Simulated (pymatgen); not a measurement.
# CeB₂C₂: neutron powder diffraction

CeB₂C₂ is tetragonal, space group P4/mbm (No. 127). What is shown is a simulation from the crystal structure: neutrons of 1.225 Å, from 5° to 65°, kinematic theory, the atoms at rest. Lines under 1 % of the strongest are left out.

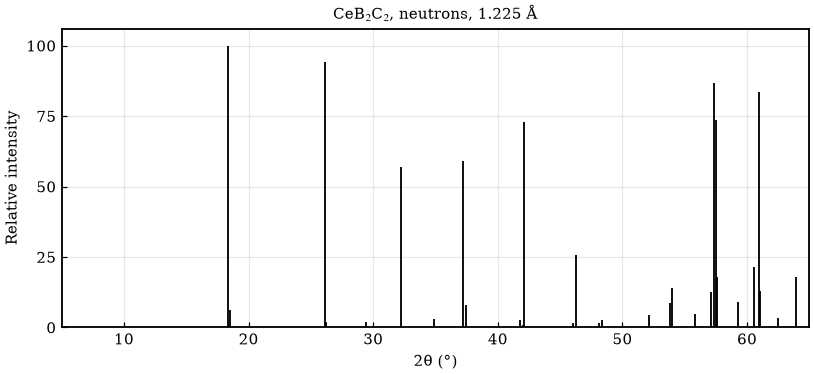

**(310) stands at 42.07° and (001) at 18.34°. What are a and c of this tetragonal cell?** (310) gives a = d√(h² + k²) = 1.706 × 3.162 = 5.39 Å; (001) gives c = d = 3.844 Å.

**Which spacing of lattice planes gives the strongest line?** d = λ / (2 sin θ) = 1.2250 / (2 × sin 9.170°) = 3.843 Å; the planes are (001).

**Where would the line at 46.25° stand with neutrons of 1.8 Å?** The spacing stays at 1.560 Å, so sin θ = 1.8 / (2 × 1.560) = 0.5769 and 2θ = 70.5°.

The run (pymatgen, neutron powder pattern, CeB2C2) took 2.1 s on 1 thread of Arm Neoverse N1, shared host.
